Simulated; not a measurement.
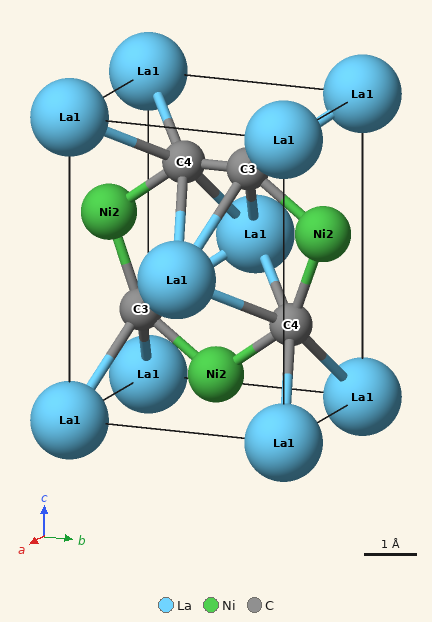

Figure 1. The structure as given in the input (ball-and-stick view of the cell 2 times as large as that of the calculation, set on its symmetry axes, seen slightly off an axis; atoms are numbered from 1 in the order of the input). Near neighbours in the crystal (not all of them lie inside the picture): La has 8 C at 2.75 to 2.77 Å; Ni has 4 C at 1.94 to 1.99 Å; C has 1 C at 1.35 Å, 4 La at 2.75 to 2.77 Å and 2 Ni at 1.94 to 1.99 Å.

## Geometry relaxation, with input and output: LaNiC2 (part 1 of 2)

- system: LaNiC2 (Amm2, 4 atoms in the cell)
- method: DFT, PBE, plane waves, PAW, no spin polarisation

The structure derives from a Materials Project entry. Figures and captions count atoms from 1; the log counts them from 0 in places.

Input:
```yaml
crystal:
  lattice:
    - [3.8952825792, 0.0, 0.0]
    - [0.0, 2.2433852287, 3.0156494273]
    - [0.0, -2.2433852287, 3.0156494273]
  atoms:
    - { symbol: La, position: [0.0, -0.0007130681, -0.0007130681] }
    - { symbol: Ni, position: [0.5, 0.6117227963, 0.6117227963] }
    - { symbol: C, position: [0.5, 0.4522208683, 0.1517684034] }
    - { symbol: C, position: [0.5, 0.1517684034, 0.4522208683] }
basis:
  ecutwfc: 420
kpoints:
  mp_grid: { grid: [4, 6, 6] }
hamiltonian:
  xc: pbe
scf:
  occupations: { method: fermi_dirac, width: 0.15 }
output:
  forces: true
  stress: true
  eigenvalues: true
relax:
  adjacent_minimum: "off"
  f_tol: 0.01
  max_steps: 30
  cell: { stress_tol: 0.1, fix: [volume] }
```

Hardware: 1 thread of AMD EPYC (Zen 3), 189 GiB of memory available, shared host.

Launch command:
```bash
dft run input.yaml --threads 1 --pin off --max-ram 2560MiB --backend cpu --events-out ev --progress --plain --runs-dir out
```

Log:
```
band count auto-derived: 24 (N_el = 37.0; filled up to band 19; 23 by the electrons, moments and atoms)
Engine: dft, x86_64-unknown-linux-gnu
Pseudopotentials: kind: paw
Pseudopotential: La, paw, valence charge 11, recommended cutoff 420 eV (normal), La.paw
Pseudopotential: Ni, paw, valence charge 18, recommended cutoff 420 eV (normal), Ni.paw
Pseudopotential: C, paw, valence charge 4, recommended cutoff 420 eV (normal), C.paw
Functional definition: PBE
  parameter kappa = 0.804
  parameter beta = 0.06672455060314922
  exchange = pbe_x(kappa = kappa, mu = beta*pi^2/3)
  correlation = pbe_c(beta = beta)
Crystal: 4 atoms, lattice volume = 52.705 Å³
Basis set: ecut = 420 eV, 1013 PW (Γ), exchange–correlation on 54×54×54 points (8 copies of the dense FFT grid, shifted against one another)
Bands: 24, of which v1, the nominal top of the filled ones, is band 19 counted from 1 (18 counted from 0)
Symmetry: 4 space group operations
Space group: Amm2 (ITA 38), of the structure as read, at distance tolerance 3.7e-5 Å
k-points: 39 of 144 (time reversal used)
Non-local potential: La, projectors of the file, l = 0: 3, l = 1: 2, l = 2: 2, l = 3: 3
Non-local potential: Ni, projectors of the file, l = 0: 3, l = 1: 2, l = 2: 3, l = 3: 1
Non-local potential: C, projectors of the file, l = 0: 2, l = 1: 2, l = 2: 1
PAW form: soft (Blöchl's): semilocal exchange-correlation on the pseudo side does not see the compensation charge
PAW one-centre angular grid: La, 590 points (default); XC on 64 Gauss nodes
PAW one-centre angular grid: Ni, 590 points (default); XC on 64 Gauss nodes
PAW one-centre angular grid: C, 110 points (default); XC on 64 Gauss nodes
Initial density: superposition of atomic densities (neutral atoms: chi_scale 0, normalization atom), corrected by the library's trained network
Initial wavefunctions: pseudopotential atomic-orbital guess
Functional: x = pbe(κ = 0.804, μ = 0.2195149727645171), c = pbe(β = 0.06672455060314922)
SCF iter   1: F=—  HF=-12592.698140 eV  |F-HF|=—  |Δ(HF+E_count)|=         —  Δρ=6.86e-3  dr2=1.68e-2  ethr=1.77e-3  ⟨swp⟩=4.2  Hψ=3590  notcnv=0
preconditioner: auto → Kerker (q_TF=auto, 2.572 Å⁻¹)  [metal: Δε(μ)=0.098 eV  Ē_g=9.388 eV  σ=0.150 eV  W_gap=0.16  n_scr=16 (ndim 8)  ℏωp=26.6 eV  f_vac=0.000  D(μ)=1.79/eV (n_scr^D=16)]
SCF iter   2: F=—  HF=-12592.697591 eV  |F-HF|=—  |Δ(HF+E_count)|=   5.49e-4  Δρ=2.50e-3  dr2=2.22e-3  ethr=4.54e-5  ⟨swp⟩=2.2  Hψ=1769  notcnv=0
SCF iter   3: F=—  HF=-12592.697930 eV  |F-HF|=—  |Δ(HF+E_count)|=   3.38e-4  Δρ=7.73e-4  dr2=2.97e-4  ethr=6.00e-6  ⟨swp⟩=2.4  Hψ=1506  notcnv=0
SCF iter   4: F=—  HF=-12592.697979 eV  |F-HF|=—  |Δ(HF+E_count)|=   4.95e-5  Δρ=2.98e-4  dr2=4.08e-5  ethr=8.02e-7  ⟨swp⟩=2.4  Hψ=1561  notcnv=0
SCF iter   5: F=—  HF=-12592.697956 eV  |F-HF|=—  |Δ(HF+E_count)|=   2.34e-5  Δρ=6.30e-5  dr2=2.18e-6  ethr=1.10e-7  ⟨swp⟩=2.5  Hψ=1495  notcnv=0
SCF iter   6: F=—  HF=-12592.697956 eV  |F-HF|=—  |Δ(HF+E_count)|=   2.25e-7  Δρ=3.00e-5  dr2=5.28e-7  ethr=5.88e-9  ⟨swp⟩=2.3  Hψ=1625  notcnv=0
SCF iter   7: F=-12592.697956 eV  HF=-12592.697956 eV  |F-HF|=8.14e-9  |Δ(HF+E_count)|=   2.50e-8  Δρ=1.04e-5  dr2=5.35e-8  ethr=2.70e-10  ⟨swp⟩=5.0  Hψ=4530  notcnv=0
SCF 1 converged in 7 iterations: F = -12592.697956 eV  dr2 = 5.35e-8
  greatest PAW one-centre occupation: 1.000 electrons in one spin orbital (limit 2), on the Ni atom at site 1 (counted from 0), in its partial waves of l = 1
relax step   1: F+E_penalty+E_count = -12592.69795616 eV  Δ(F+E_penalty+E_count) = +0.000e0 eV  max|allowed force component| = 4.928e-1 eV/Å  Δτ_max = 0.0000 Å  P = +10.012 GPa  Ω = 52.705 Å³  fix = [volume]  reactions: volume +10.012 GPa  (7 SCF iters, dr2 threshold 1.00e-7 eV, accepted)
Initial density: handed on by an earlier stage of this run
Initial wavefunctions: those handed on with the density
iter 1 solved again at ethr=2.05e-6 eV; its pass at ethr=3.10e-3 eV (dr2=7.59e-4 eV) is discarded
SCF iter   1: F=—  HF=-12592.701703 eV  |F-HF|=—  |Δ(HF+E_count)|=         —  Δρ=1.40e-3  dr2=8.35e-4  ethr=2.05e-6  ⟨swp⟩=2.2  Hψ=5681  notcnv=0
preconditioner: auto → Kerker (q_TF=auto, 2.572 Å⁻¹)  [metal: Δε(μ)=0.094 eV  Ē_g=9.371 eV  σ=0.150 eV  W_gap=0.15  n_scr=16 (ndim 8)  ℏωp=26.6 eV  f_vac=0.000  D(μ)=1.79/eV (n_scr^D=16)]
SCF iter   2: F=—  HF=-12592.701522 eV  |F-HF|=—  |Δ(HF+E_count)|=   1.82e-4  Δρ=7.50e-4  dr2=2.48e-4  ethr=2.05e-6  ⟨swp⟩=2.4  Hψ=1256  notcnv=0
SCF iter   3: F=—  HF=-12592.701411 eV  |F-HF|=—  |Δ(HF+E_count)|=   1.11e-4  Δρ=8.69e-5  dr2=7.36e-6  ethr=6.72e-7  ⟨swp⟩=2.1  Hψ=1442  notcnv=0
SCF iter   4: F=—  HF=-12592.701409 eV  |F-HF|=—  |Δ(HF+E_count)|=   1.67e-6  Δρ=3.40e-5  dr2=1.12e-6  ethr=1.99e-8  ⟨swp⟩=2.1  Hψ=1434  notcnv=0
iter 5 did not close the SCF: its close was put off for the readings that it lacked (scf_convergence_deferred on its scf_iter line)
SCF iter   5: F=-12592.701409 eV  HF=-12592.701409 eV  |F-HF|=1.03e-8  |Δ(HF+E_count)|=   2.31e-7  Δρ=1.01e-5  dr2=4.97e-8  ethr=3.02e-9  ⟨swp⟩=2.3  Hψ=1511  notcnv=0
SCF iter   6: F=-12592.701409 eV  HF=-12592.701409 eV  |F-HF|=9.26e-10  |Δ(HF+E_count)|=   2.25e-9  Δρ=2.95e-6  dr2=6.09e-9  ethr=1.34e-10  ⟨swp⟩=3.5  Hψ=3927  notcnv=0
SCF 2 converged in 6 iterations: F = -12592.701409 eV  dr2 = 6.09e-9
relax step   2: F+E_penalty+E_count = -12592.70140879 eV  Δ(F+E_penalty+E_count) = -3.453e-3 eV  max|allowed force component| = 2.071e-1 eV/Å  Δτ_max = 0.0033 Å  P = +9.521 GPa  Ω = 52.705 Å³  energy of the carried Pulay correction = -1.189e-17 eV  fix = [volume]  reactions: volume +9.521 GPa  (6 SCF iters, dr2 threshold 4.00e-7 eV, accepted)
Basis set: ecut = 420 eV, 1005 PW (Γ), exchange–correlation on 54×54×54 points (8 copies of the dense FFT grid, shifted against one another)
iter 1 solved again at ethr=2.19e-6 eV; its pass at ethr=3.10e-3 eV (dr2=8.10e-4 eV) is discarded
SCF iter   1: F=—  HF=-12592.702205 eV  |F-HF|=—  |Δ(HF+E_count)|=         —  Δρ=1.59e-3  dr2=8.25e-4  ethr=2.19e-6  ⟨swp⟩=2.2  Hψ=5694  notcnv=0
preconditioner: auto → Kerker (q_TF=auto, 2.572 Å⁻¹)  [metal: Δε(μ)=0.094 eV  Ē_g=9.368 eV  σ=0.150 eV  W_gap=0.15  n_scr=16 (ndim 8)  ℏωp=26.6 eV  f_vac=0.000  D(μ)=1.77/eV (n_scr^D=16)]
SCF iter   2: F=—  HF=-12592.702051 eV  |F-HF|=—  |Δ(HF+E_count)|=   1.54e-4  Δρ=8.38e-4  dr2=2.85e-4  ethr=2.19e-6  ⟨swp⟩=1.0  Hψ=936  notcnv=0
SCF iter   3: F=—  HF=-12592.701935 eV  |F-HF|=—  |Δ(HF+E_count)|=   1.16e-4  Δρ=2.88e-4  dr2=4.53e-5  ethr=7.70e-7  ⟨swp⟩=2.1  Hψ=1456  notcnv=0
SCF iter   4: F=—  HF=-12592.701927 eV  |F-HF|=—  |Δ(HF+E_count)|=   8.45e-6  Δρ=8.71e-5  dr2=5.48e-6  ethr=1.23e-7  ⟨swp⟩=2.1  Hψ=1526  notcnv=0
iter 5 did not close the SCF: its close was put off for the readings that it lacked (scf_convergence_deferred on its scf_iter line)
SCF iter   5: F=-12592.701926 eV  HF=-12592.701926 eV  |F-HF|=8.52e-8  |Δ(HF+E_count)|=   9.81e-7  Δρ=2.43e-5  dr2=2.97e-7  ethr=1.48e-8  ⟨swp⟩=2.0  Hψ=1421  notcnv=0
SCF iter   6: F=-12592.701926 eV  HF=-12592.701926 eV  |F-HF|=7.27e-9  |Δ(HF+E_count)|=   6.83e-9  Δρ=7.19e-6  dr2=2.51e-8  ethr=8.03e-10  ⟨swp⟩=4.3  Hψ=4369  notcnv=0
SCF 3 converged in 6 iterations: F = -12592.701926 eV  dr2 = 2.51e-8
relax step   3: F+E_penalty+E_count = -12592.70192576 eV  Δ(F+E_penalty+E_count) = -5.170e-4 eV  max|allowed force component| = 6.723e-2 eV/Å  Δτ_max = 0.0112 Å  P = +9.145 GPa  Ω = 52.705 Å³  energy of the carried Pulay correction = -3.568e-17 eV  fix = [volume]  reactions: volume +9.145 GPa  (6 SCF iters, dr2 threshold 4.00e-7 eV, accepted)
iter 1 solved again at ethr=5.95e-7 eV; its pass at ethr=3.10e-3 eV (dr2=2.20e-4 eV) is discarded
SCF iter   1: F=—  HF=-12592.702395 eV  |F-HF|=—  |Δ(HF+E_count)|=         —  Δρ=6.69e-4  dr2=2.15e-4  ethr=5.95e-7  ⟨swp⟩=2.2  Hψ=5655  notcnv=0
preconditioner: auto → Kerker (q_TF=auto, 2.572 Å⁻¹)  [metal: Δε(μ)=0.080 eV  Ē_g=9.372 eV  σ=0.150 eV  W_gap=0.13  n_scr=16 (ndim 8)  ℏωp=26.6 eV  f_vac=0.000  D(μ)=1.78/eV (n_scr^D=16)]
SCF iter   2: F=—  HF=-12592.702327 eV  |F-HF|=—  |Δ(HF+E_count)|=   6.81e-5  Δρ=3.64e-4  dr2=8.05e-5  ethr=5.81e-7  ⟨swp⟩=1.1  Hψ=938  notcnv=0
SCF iter   3: F=—  HF=-12592.702299 eV  |F-HF|=—  |Δ(HF+E_count)|=   2.78e-5  Δρ=6.40e-5  dr2=3.82e-6  ethr=2.18e-7  ⟨swp⟩=2.1  Hψ=1415  notcnv=0
SCF iter   4: F=—  HF=-12592.702298 eV  |F-HF|=—  |Δ(HF+E_count)|=   8.94e-7  Δρ=3.97e-5  dr2=5.19e-7  ethr=1.03e-8  ⟨swp⟩=2.0  Hψ=1630  notcnv=0
iter 5 did not close the SCF: its close was put off for the readings that it lacked (scf_convergence_deferred on its scf_iter line)
SCF iter   5: F=-12592.702298 eV  HF=-12592.702298 eV  |F-HF|=7.01e-8  |Δ(HF+E_count)|=   1.06e-8  Δρ=1.57e-5  dr2=8.71e-8  ethr=1.40e-9  ⟨swp⟩=2.5  Hψ=1556  notcnv=0
SCF iter   6: F=-12592.702298 eV  HF=-12592.702298 eV  |F-HF|=1.20e-9  |Δ(HF+E_count)|=   3.27e-9  Δρ=2.38e-6  dr2=3.53e-9  ethr=2.35e-10  ⟨swp⟩=3.6  Hψ=3531  notcnv=0
SCF 4 converged in 6 iterations: F = -12592.702298 eV  dr2 = 3.53e-9
relax step   4: F+E_penalty+E_count = -12592.70229846 eV  Δ(F+E_penalty+E_count) = -3.727e-4 eV  max|allowed force component| = 3.240e-2 eV/Å  Δτ_max = 0.0072 Å  P = +9.163 GPa  Ω = 52.705 Å³  fix = [volume]  reactions: volume +9.163 GPa  (6 SCF iters, dr2 threshold 2.83e-7 eV, accepted)
iter 1 solved again at ethr=2.98e-8 eV; its pass at ethr=3.10e-3 eV (dr2=1.10e-5 eV) is discarded
SCF iter   1: F=—  HF=-12592.702358 eV  |F-HF|=—  |Δ(HF+E_count)|=         —  Δρ=1.85e-4  dr2=1.03e-5  ethr=2.98e-8  ⟨swp⟩=2.0  Hψ=5206  notcnv=0
preconditioner: auto → Kerker (q_TF=auto, 2.572 Å⁻¹)  [metal: Δε(μ)=0.080 eV  Ē_g=9.373 eV  σ=0.150 eV  W_gap=0.13  n_scr=16 (ndim 8)  ℏωp=26.6 eV  f_vac=0.000  D(μ)=1.78/eV (n_scr^D=16)]
SCF iter   2: F=—  HF=-12592.702331 eV  |F-HF|=—  |Δ(HF+E_count)|=   2.71e-5  Δρ=9.29e-5  dr2=3.17e-6  ethr=2.78e-8  ⟨swp⟩=1.2  Hψ=942  notcnv=0
SCF iter   3: F=—  HF=-12592.702330 eV  |F-HF|=—  |Δ(HF+E_count)|=   8.15e-7  Δρ=1.99e-5  dr2=1.79e-7  ethr=8.56e-9  ⟨swp⟩=2.0  Hψ=1362  notcnv=0
iter 4 did not close the SCF: its close was put off for the readings that it lacked (scf_convergence_deferred on its scf_iter line)
SCF iter   4: F=-12592.702330 eV  HF=-12592.702330 eV  |F-HF|=1.64e-8  |Δ(HF+E_count)|=   3.46e-8  Δρ=7.80e-6  dr2=2.65e-8  ethr=4.83e-10  ⟨swp⟩=2.0  Hψ=1588  notcnv=0
iter 5 did not close the SCF: its close was put off for the readings that it lacked (scf_convergence_deferred on its scf_iter line)
SCF iter   5: F=-12592.702330 eV  HF=-12592.702330 eV  |F-HF|=1.01e-9  |Δ(HF+E_count)|=   3.41e-9  Δρ=1.94e-6  dr2=2.36e-9  ethr=7.16e-11  ⟨swp⟩=2.3  Hψ=1298  notcnv=0
SCF iter   6: F=-12592.702330 eV  HF=-12592.702330 eV  |F-HF|=1.09e-10  |Δ(HF+E_count)|=  4.33e-10  Δρ=6.43e-7  dr2=2.86e-10  ethr=6.38e-12  ⟨swp⟩=2.5  Hψ=3203  notcnv=0
SCF 5 converged in 6 iterations: F = -12592.702330 eV  dr2 = 2.86e-10
relax step   5: F+E_penalty+E_count = -12592.70233021 eV  Δ(F+E_penalty+E_count) = -3.175e-5 eV  max|allowed force component| = 9.914e-3 eV/Å  Δτ_max = 0.0010 Å  P = +9.164 GPa  Ω = 52.705 Å³  fix = [volume]  reactions: volume +9.164 GPa  (6 SCF iters, dr2 threshold 6.56e-8 eV, accepted)
Initial wavefunctions: pseudopotential atomic-orbital guess (no wavefunctions were taken with the density)
iter 1 solved again at ethr=1.36e-7 eV; its pass at ethr=3.10e-3 eV (dr2=5.02e-5 eV) is discarded
```
